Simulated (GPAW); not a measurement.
# Energy loss in PbS at growing momentum

Galena (PbS), cubic, space group Fm3̄m (No. 225); a = 5.931 Å. GPAW computed the loss function with LDA in the random-phase approximation, with local fields, on 16 × 16 × 16 k-points and with Lorentzian lines of 0.20 eV full width. Each curve belongs to one momentum that the fast electron hands over, and is widened by a Gaussian of 0.8 eV, much as a spectrometer would do.

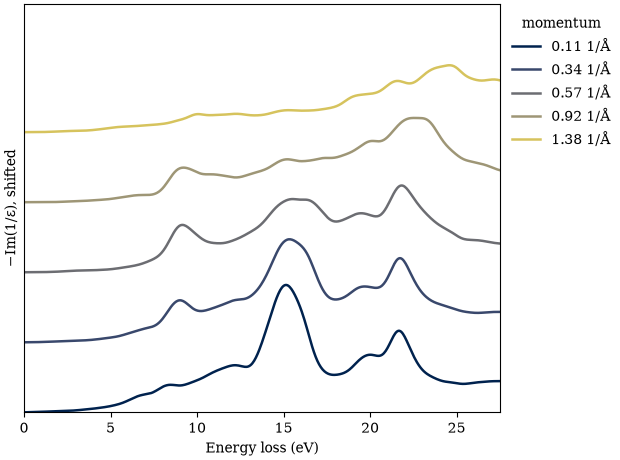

| momentum (1/Å) | highest point (eV) | its height |
| --- | --- | --- |
| 0.11 | 15.2 | 2.20 |
| 0.34 | 15.4 | 1.78 |
| 0.57 | 21.8 | 1.50 |
| 0.92 | 22.6 | 1.46 |
| 1.38 | 24.6 | 1.16 |

The highest point moves up with momentum, from 15.2 to 24.6 eV. Such a step can come from weight that passes from one maximum to another, rather than from one excitation that shifts. The momentum points along a body diagonal of the cube.

Measured cost of this study's runs, whether or not they are used above (GPAW, LDA, PbS, 2 atoms, cutoff 500 eV), all on 1 thread of Arm Neoverse V1, shared host:

| run | k-mesh | local-field cutoff | wall time |
| --- | --- | --- | --- |
| SCF | 7×7×7 | – | 8.2 s |
| states at fixed density | 16×16×16 | – | 4.9 min |
| loss spectrum | 16×16×16 | 80 eV | 5.4 min |

Each time is that of one step. Some steps read the files of earlier runs, which need not all be listed here.
